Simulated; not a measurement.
**TiSi: density, localisation and related maps**

Input file:

```
crystal:
  lattice:
    - [3.798949, 0.0, 0.0]
    - [0.0, 1.806697, 2.139481]
    - [0.0, -1.806697, 2.139481]
  atoms:
    - { symbol: Ti, position: [0.0, 0.044836, 0.044836] }
    - { symbol: Si, position: [0.5, 0.556664, 0.556664] }
hamiltonian:
  xc: pbe
  pseudopotentials: { kind: paw }
kpoints:
  mp_grid: { grid: [7, 10, 10] }
scf:
  occupations: { method: gaussian, width: 0.015 }
output:
  forces: true
  stress: true
  eigenvalues: true
  write_density: true
  write_potential: true
  elf: true
  volumetric_format: npy
```

Run with:

```sh
dft run input.yaml --threads 2 --pin off --max-ram 5632MiB --backend cpu --events-out ev --progress --plain --runs-dir out
```

Below, planes, directions and counts refer to the conventional cell (a = 3.80 Å, b = 3.61 Å, c = 4.28 Å, α = 90.00°, β = 90.00°, γ = 90.00°).

Space group Amm2; a structure from a database of computed crystals, not necessarily the ambient phase.

Method: Kohn-Sham DFT of a periodic cell, PBE, built-in PAW.

In a PAW calculation such maps are meaningful between the atoms, not at the nuclei.

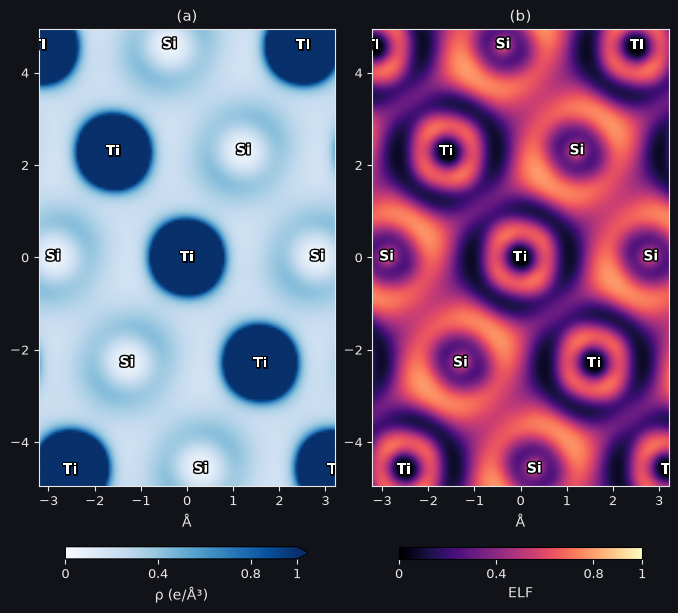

Figure 1. (a) valence pseudo-density; (b) ELF on the (111) plane of the conventional cell.

> Interpret the plot.

The plane passes through Ti and Si nuclei.
Ti–Si (2.62 Å): ρ at the midpoint is about 0.29 e/Å³; the ELF peaks at about 0.75 in the valence shell of Si, 0.9 Å from its nucleus, and is about 0.40 at the midpoint.
Ti–Ti (2.80 Å): ρ is about 0.24 e/Å³ halfway; the ELF is about 0.30 at the midpoint.
Ti–Si (2.82 Å): the density is about 0.23 e/Å³ at the midpoint; the ELF peaks at about 0.70 in the valence shell of Si, 1.0 Å from its nucleus, and is about 0.35 at the midpoint.
Ti–Si (2.90 Å): the density is about 0.21 e/Å³ at the midpoint; the ELF peaks at about 0.70 in the valence shell of Si, 1.0 Å from its nucleus, and is about 0.35 at the midpoint.
Between the atoms the lowest density in this plane is 0.19 e/Å³.
The features right at Ti lie inside the PAW spheres, where the map follows smoothed inner orbitals and isn't to be read closely.

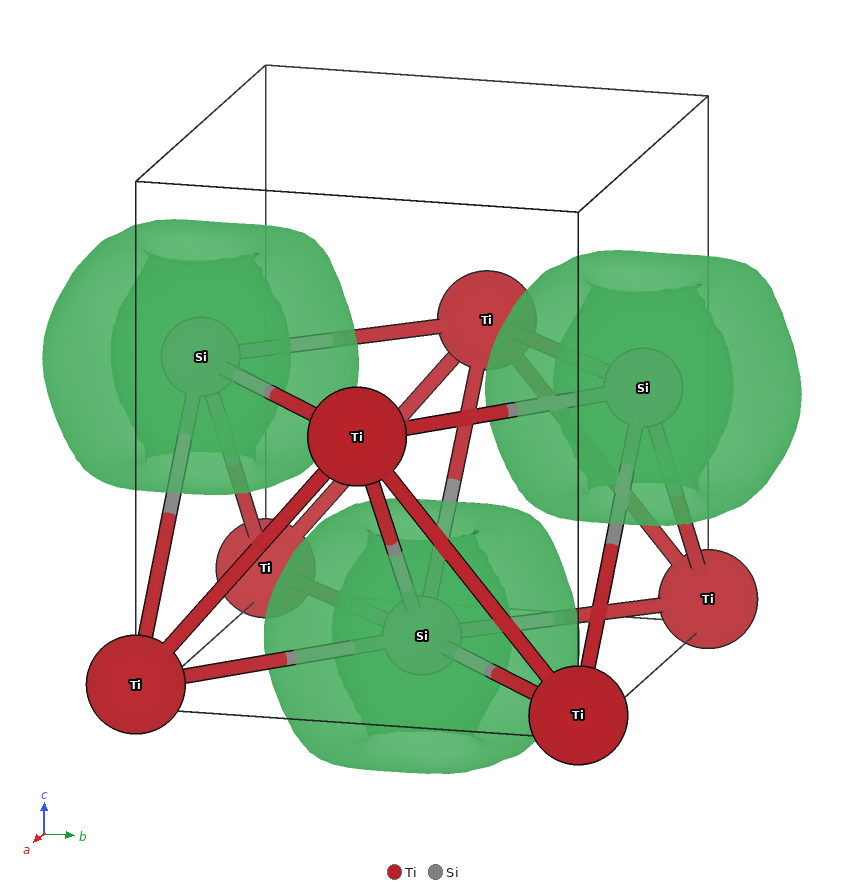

Figure 2. Isosurface of the ELF at 0.6 (green), seen slightly off an axis. Core shells and regions of very low density are left out. Sticks mark near contacts.

> Describe the localisation domains.

At this value the surface marks out two regions wrapped around Si (the valence shell of each), counted in one cell of 4 atoms. Any copies at cell faces, edges or corners count once.

Run time: the PBE single point behind this (2 atoms in its input) took 3.4 s on 2 threads of Arm Neoverse V1, with a peak memory of 0.35 GiB. The host was shared with other jobs. The program was a development build.
